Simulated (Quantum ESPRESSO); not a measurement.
**NiS: magnetism against volume**

How does volume change the magnetic state of NiS?

Method: PBE with U = 6 eV on Ni d (ortho-atomic projectors); plane waves with GBRV 1.5 PBE potentials, no spin-orbit coupling, in Quantum ESPRESSO 7.5.

### Step 1. Set-up

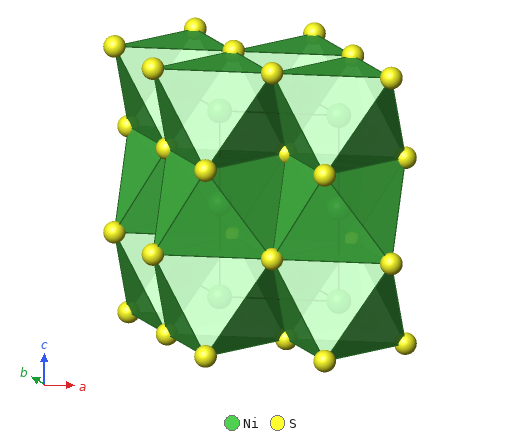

The cell as given, slightly off an axis (nickel green, sulfur yellow). Some periodic images of atoms are drawn too.

The cell comes from the Crystallography Open Database.

### Step 2. Volume 0.92, ferro ++

All lengths scale alike; the factor is that of the volume. Atoms keep their fractional places. Seeded atoms are those given a starting moment.

pw.in reads:

```
&CONTROL
  calculation = 'scf'
  prefix = 'pwscf'
  outdir = './tmp'
  pseudo_dir = './pseudo'
  disk_io = 'nowf'
  tprnfor = .true.
  tstress = .true.
/
&SYSTEM
  ibrav = 0
  celldm(1) = 8
  nat = 4
  ntyp = 2
  ecutwfc = 40
  ecutrho = 280
  nbnd = 35
  occupations = 'smearing'
  smearing = 'fd'
  degauss = 0.00367493
  nspin = 2
  starting_magnetization(1) = 0.1111
  starting_magnetization(2) = 0
/
&ELECTRONS
  conv_thr = 8d-09
  electron_maxstep = 150
  mixing_beta = 0.3
/
ATOMIC_SPECIES
Ni     58.6934 ni_pbe_v1.4.uspp.F.UPF
S      32.0600 s_pbe_v1.4.uspp.F.UPF
CELL_PARAMETERS alat
   0.7880109926308    0.0000000000000    0.0000000000000
  -0.3940054963166    0.6824375380839    0.0000000000000
   0.0000000000000    0.0000000000000    1.2268159477114
ATOMIC_POSITIONS crystal
Ni      0.0000000000    0.0000000000    0.0000000000
Ni      0.0000000000    0.0000000000    0.5000000000
S       0.3333333333    0.6666666667    0.2500000000
S       0.6666666667    0.3333333333    0.7500000000
K_POINTS automatic
8 8 4 0 0 0
HUBBARD {ortho-atomic}
U Ni-3d 6.0000
```

The run is started by

```sh
$ OMP_NUM_THREADS=1 mpirun -n 2 pw.x -nk 2 -in pw.in > pw.out
```

Output:

```text
Program PWSCF v.7.5 starts

     Message from routine setup:
     using ibrav=0 with symmetry is DISCOURAGED, use correct ibrav instead

     K-points division:     npool     =       2
     Subspace diagonalization in iterative solution of the eigenvalue problem:

     bravais-lattice index     =            0
     lattice parameter (alat)  =       8.0000  a.u.
     unit-cell volume          =     337.7883 (a.u.)^3
     number of atoms/cell      =            4
     number of atomic types    =            2
     number of electrons       =        48.00
     number of Kohn-Sham states=           35
     kinetic-energy cutoff     =      40.0000  Ry
     charge density cutoff     =     280.0000  Ry
     scf convergence threshold =      8.0E-09
     mixing beta               =       0.3000
     number of iterations used =            8  plain     mixing
     Exchange-correlation=  SLA  PW   PBX  PBC
                           (   1   4   3   4   0   0   0)
     Hubbard projectors: ortho-atomic
     Hubbard parameters of DFT+U (Dudarev formulation) in eV:
     U(Ni-3d) =  6.0000

     Internal variables: lda_plus_u =T, lda_plus_u_kind = 0

     Internal variables: orbital_resolved =F, hub_pot_fix =F, apply_U = F

     celldm(1)=   8.000000  celldm(2)=   0.000000  celldm(3)=   0.000000
     celldm(4)=   0.000000  celldm(5)=   0.000000  celldm(6)=   0.000000

     crystal axes: (cart. coord. in units of alat)
               a(1) = (   0.788011   0.000000   0.000000 )
               a(2) = (  -0.394005   0.682438   0.000000 )
               a(3) = (   0.000000   0.000000   1.226816 )

     reciprocal axes: (cart. coord. in units 2 pi/alat)
               b(1) = (  1.269018  0.732668 -0.000000 )
               b(2) = (  0.000000  1.465336  0.000000 )
               b(3) = (  0.000000 -0.000000  0.815118 )

     PseudoPot. # 1 for Ni read from file:
     ni_pbe_v1.4.uspp.F.UPF
     Pseudo is Ultrasoft + core correction, Zval = 18.0

     PseudoPot. # 2 for S  read from file:
     s_pbe_v1.4.uspp.F.UPF
     Pseudo is Ultrasoft + core correction, Zval =  6.0

     atomic species   valence    mass     pseudopotential
     Ni               18.00    58.69340     Ni( 1.00)
     S                 6.00    32.06000     S ( 1.00)

     Starting magnetic structure
     atomic species   magnetization
     Ni              0.111
     S               0.000

     24 Sym. Ops., with inversion, found (12 have fractional translation)

   Cartesian axes

     site n.     atom                  positions (alat units)
         1        Ni     tau(   1) = (   0.0000000   0.0000000   0.0000000  )
         2        Ni     tau(   2) = (   0.0000000   0.0000000   0.6134080  )
         3        S      tau(   3) = (  -0.0000000   0.4549584   0.3067040  )
         4        S      tau(   4) = (   0.3940055   0.2274792   0.9201120  )

     number of k points=    30  Fermi-Dirac smearing, width (Ry)=  0.0037
                       cart. coord. in units 2pi/alat
        k(    1) = (   0.0000000   0.0000000   0.0000000), wk =   0.0039062
        k(    2) = (   0.0000000   0.0000000   0.2037795), wk =   0.0078125
        k(    3) = (   0.0000000   0.0000000  -0.4075591), wk =   0.0039062
        k(    4) = (   0.0000000   0.1831669   0.0000000), wk =   0.0234375
        k(    5) = (   0.0000000   0.1831669   0.2037795), wk =   0.0468750
        [... 25 further k-points ...]

     Dense  grid:    26657 G-vectors     FFT dimensions: (  36,  36,  54)

     Smooth grid:    11559 G-vectors     FFT dimensions: (  25,  25,  40)

     Check: negative core charge=   -0.000010
     Generating pointlists ...
     new r_m :   0.2263 (alat units)  1.8107 (a.u.) for type    1
     new r_m :   0.2263 (alat units)  1.8107 (a.u.) for type    2

     Initial potential from superposition of free atoms

     starting charge      43.9999, renormalised to      48.0000

     STARTING HUBBARD OCCUPATIONS:

     =================== HUBBARD OCCUPATIONS ===================
     ------------------------ ATOM    1 ------------------------
     Tr[ns(  1)] (up, down, total) =   5.00000  3.00000  8.00000
     Atomic magnetic moment for atom   1 =   2.00000
     [... lines left out ...]
     ------------------------ ATOM    2 ------------------------
     Tr[ns(  2)] (up, down, total) =   5.00000  3.00000  8.00000
     Atomic magnetic moment for atom   2 =   2.00000
     [... lines left out ...]
     Number of occupied Hubbard levels =   16.0000

     Atomic wfc used for Hubbard projectors are orthogonalized

     Starting wfcs are   34 randomized atomic wfcs +    1 random wfcs

     Self-consistent Calculation

     iteration #  1     ecut=    40.00 Ry     beta= 0.30
     Davidson diagonalization with overlap
     ethr =  1.00E-02,  avg # of iterations =  6.0

     =================== HUBBARD OCCUPATIONS ===================
     ------------------------ ATOM    1 ------------------------
     Tr[ns(  1)] (up, down, total) =   1.48052  0.66690  2.14742
     Atomic magnetic moment for atom   1 =   0.81361
     [... lines left out ...]
     ------------------------ ATOM    2 ------------------------
     Tr[ns(  2)] (up, down, total) =   1.48052  0.66690  2.14742
     Atomic magnetic moment for atom   2 =   0.81361
     [... lines left out ...]
     Number of occupied Hubbard levels =    4.2948

     total energy              =    -707.00784344 Ry
     estimated scf accuracy    <      87.54846989 Ry

     total magnetization       =     1.37 Bohr mag/cell
     absolute magnetization    =     1.91 Bohr mag/cell

     iteration #  2     ecut=    40.00 Ry     beta= 0.30
     Davidson diagonalization with overlap
     ethr =  1.00E-02,  avg # of iterations =  3.0

     total energy              =    -732.15690903 Ry
     estimated scf accuracy    <      31.26149462 Ry

     total magnetization       =     0.14 Bohr mag/cell
     absolute magnetization    =     0.17 Bohr mag/cell

     [... further iterations left out ...]

     iteration # 33     ecut=    40.00 Ry     beta= 0.30
     Davidson diagonalization with overlap
     ethr =  2.53E-09,  avg # of iterations =  2.3

     total energy              =    -734.41014305 Ry
     estimated scf accuracy    <       0.00000022 Ry

     total magnetization       =     3.60 Bohr mag/cell
     absolute magnetization    =     3.62 Bohr mag/cell

     iteration # 34     ecut=    40.00 Ry     beta= 0.30
     Davidson diagonalization with overlap
     ethr =  4.54E-10,  avg # of iterations =  2.1

     Magnetic moment per site  (integrated on atomic sphere of radius R)
     atom   1 (R=0.226)  charge= 16.2910  magn=  1.4221
     atom   2 (R=0.226)  charge= 16.2910  magn=  1.4221
     atom   3 (R=0.226)  charge=  4.0178  magn=  0.2558
     atom   4 (R=0.226)  charge=  4.0178  magn=  0.2558

     End of self-consistent calculation

     =================== HUBBARD OCCUPATIONS ===================
     ------------------------ ATOM    1 ------------------------
     Tr[ns(  1)] (up, down, total) =   4.91780  3.53854  8.45634
     Atomic magnetic moment for atom   1 =   1.37925
     [... lines left out ...]
     ------------------------ ATOM    2 ------------------------
     Tr[ns(  2)] (up, down, total) =   4.91780  3.53854  8.45634
     Atomic magnetic moment for atom   2 =   1.37925
     [... lines left out ...]
     Number of occupied Hubbard levels =   16.9127

     [... lines left out ...]
     the Fermi energy is    14.3688 ev

!    total energy              =    -734.41014325 Ry
     estimated scf accuracy    <          7.1E-09 Ry
     smearing contrib. (-TS)   =      -0.00092009 Ry
     internal energy E=F+TS    =    -734.40922317 Ry

     The total energy is F=E-TS. E is the sum of the following terms:
     one-electron contribution =    -499.30412487 Ry
     hartree contribution      =     276.79684260 Ry
     xc contribution           =     -88.59455680 Ry
     ewald contribution        =    -423.56614956 Ry
     Hubbard energy            =       0.25876546 Ry

     total magnetization       =     3.60 Bohr mag/cell
     absolute magnetization    =     3.61 Bohr mag/cell

     convergence has been achieved in  34 iterations

     Forces acting on atoms (cartesian axes, Ry/au):

     atom    1 type  1   force =     0.00000000    0.00000000   -0.00000000
     atom    2 type  1   force =     0.00000000    0.00000000    0.00000000
     atom    3 type  2   force =    -0.00000000    0.00000000    0.00000000
     atom    4 type  2   force =     0.00000000   -0.00000000   -0.00000000

     Total force =     0.000000     Total SCF correction =     0.000000

     Computing stress (Cartesian axis) and pressure

          total   stress  (Ry/bohr**3)                   (kbar)     P=      291.17
   0.00182837   0.00000000   0.00000000          268.96        0.00        0.00
   0.00000000   0.00182837   0.00000000            0.00      268.96        0.00
   0.00000000   0.00000000   0.00228127            0.00        0.00      335.59

=------------------------------------------------------------------------------=
   JOB DONE.
=------------------------------------------------------------------------------=
```

Wall time 67 s (2 MPI ranks of Intel Xeon Platinum 8375C at 2.90GHz (Ice Lake), shared host); peak memory 0.29 GiB.

Spin moment in the atom's sphere by atom:

| atom | spin moment in the atom's sphere (μB) |
| --- | --- |
| Ni1 | 1.42 |
| Ni2 | 1.42 |
| S3 | 0.26 |
| S4 | 0.26 |

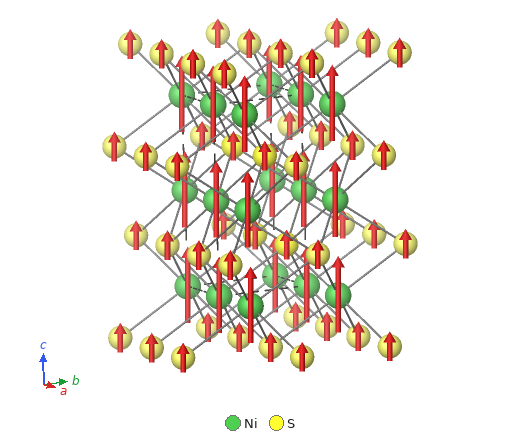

Spin moment in the atom's sphere as arrows, the longest 1.42 μB. Up and down stand for the sign. Arrows give size and sign along the axis of quantisation, drawn up and down the page. Each arrow also spans its atom, so small moments look longer than they are. 2×1×1 cells are drawn. Some periodic images of atoms are drawn too.

This step gave:

```
smearing term TS       : 0.01252 eV
pressure               : 29.12 GPa
magnetization          : 3.598 μB
absolute magnetization : 3.615 μB
final state            : ferromagnetic
```

### Step 3. Volume 0.92, antiferro +-

Changes to pw.in since step 2:

```diff
@@ -13,6 +13,6 @@
   nat = 4
-  ntyp = 2
+  ntyp = 3
   ecutwfc = 40
   ecutrho = 280
-  nbnd = 35
+  nbnd = 33
   occupations = 'smearing'
@@ -22,3 +22,4 @@
   starting_magnetization(1) = 0.1111
-  starting_magnetization(2) = 0
+  starting_magnetization(2) = -0.1111
+  starting_magnetization(3) = 0
 /
@@ -30,3 +31,4 @@
 ATOMIC_SPECIES
-Ni     58.6934 ni_pbe_v1.4.uspp.F.UPF
+Ni1    58.6934 ni_pbe_v1.4.uspp.F.UPF
+Ni2    58.6934 ni_pbe_v1.4.uspp.F.UPF
 S      32.0600 s_pbe_v1.4.uspp.F.UPF
@@ -37,4 +39,4 @@
 ATOMIC_POSITIONS crystal
-Ni      0.0000000000    0.0000000000    0.0000000000
-Ni      0.0000000000    0.0000000000    0.5000000000
+Ni1     0.0000000000    0.0000000000    0.0000000000
+Ni2     0.0000000000    0.0000000000    0.5000000000
 S       0.3333333333    0.6666666667    0.2500000000
@@ -44,2 +46,3 @@
 HUBBARD {ortho-atomic}
-U Ni-3d 6.0000
+U Ni1-3d 6.0000
+U Ni2-3d 6.0000
```

Output:

```text
     [... lines left out ...]
Program PWSCF v.7.5 starts
     [... lines left out ...]
     number of atoms/cell      =            4
     [... lines left out ...]
     number of electrons       =        48.00
     number of Kohn-Sham states=           33
     kinetic-energy cutoff     =      40.0000  Ry
     charge density cutoff     =     280.0000  Ry
     scf convergence threshold =      8.0E-09
     [... lines left out ...]
     12 Sym. Ops., with inversion, found
     [... lines left out ...]
     number of k points=    35  Fermi-Dirac smearing, width (Ry)=  0.0037
     [... lines left out ...]
     iteration # 21     ecut=    40.00 Ry     beta= 0.30
     [... lines left out ...]
     Magnetic moment per site  (integrated on atomic sphere of radius R)
     atom   1 (R=0.226)  charge= 16.3178  magn=  1.2839
     atom   2 (R=0.226)  charge= 16.3178  magn= -1.2839
     atom   3 (R=0.226)  charge=  4.0024  magn= -0.0000
     atom   4 (R=0.226)  charge=  4.0024  magn= -0.0000
     [... lines left out ...]
     Tr[ns(  1)] (up, down, total) =   4.89926  3.61439  8.51365
     [... lines left out ...]
     Tr[ns(  2)] (up, down, total) =   3.61439  4.89926  8.51365
     [... lines left out ...]
     the Fermi energy is    14.6123 ev
!    total energy              =    -734.45811191 Ry
     estimated scf accuracy    <          3.6E-09 Ry
     smearing contrib. (-TS)   =      -0.00000020 Ry
     [... lines left out ...]
     total magnetization       =     0.00 Bohr mag/cell
     absolute magnetization    =     2.96 Bohr mag/cell
     convergence has been achieved in  21 iterations
     [... lines left out ...]
     Total force =     0.000000     Total SCF correction =     0.000001
     [... lines left out ...]
          total   stress  (Ry/bohr**3)                   (kbar)     P=      249.71
     [... lines left out ...]
```

Run time: 54 s. Hardware: 2 MPI ranks; peak memory 0.3 GiB; 1.8 min of CPU time.

Spin moment in the atom's sphere by atom:

| atom | spin moment in the atom's sphere (μB) |
| --- | --- |
| Ni1 | 1.28 |
| Ni2 | -1.28 |
| S3 | 0.00 |
| S4 | 0.00 |

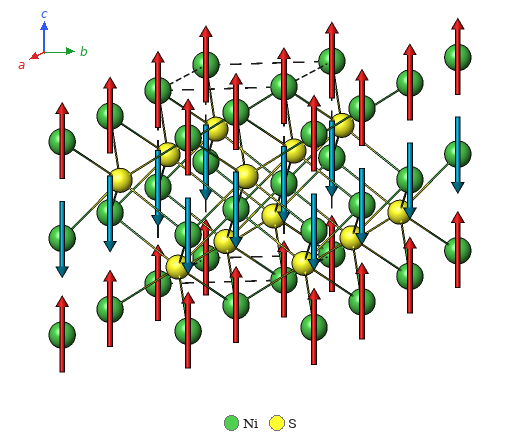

Spin moment in the atom's sphere as arrows, the longest 1.28 μB. Up and down stand for the sign. Arrows give size and sign along the axis of quantisation, drawn up and down the page. The two directions have two colours. Bonds to atoms that aren't drawn are left out. 3×2×1 cells are drawn. Some periodic images of atoms are drawn too.

This step gave:

| Item | Value |
| --- | --- |
| smearing term TS | 2.76e-6 eV |
| pressure | 24.97 GPa |
| magnetization | 0 μB |
| absolute magnetization | 2.964 μB |
| final state | antiferromagnetic |

[end of part 1 of 2]

[Logs and program files are shortened in this print: banners, set-up blocks, solver, clock and traceback lines can be left out without a mark of their own.]

[Logs are printed without paths, hosts, clocks, repeated set-up lines and the standing remarks that a program may print on its own settings, such as how far it seeks lower states.]

[Hosts, paths, dates, database ids (printed as entryN), source tags and the programs' standing remarks are cut or masked in the printed files.]

[Where a cell is said to come from a database of computed structures, the database is the Materials Project.]
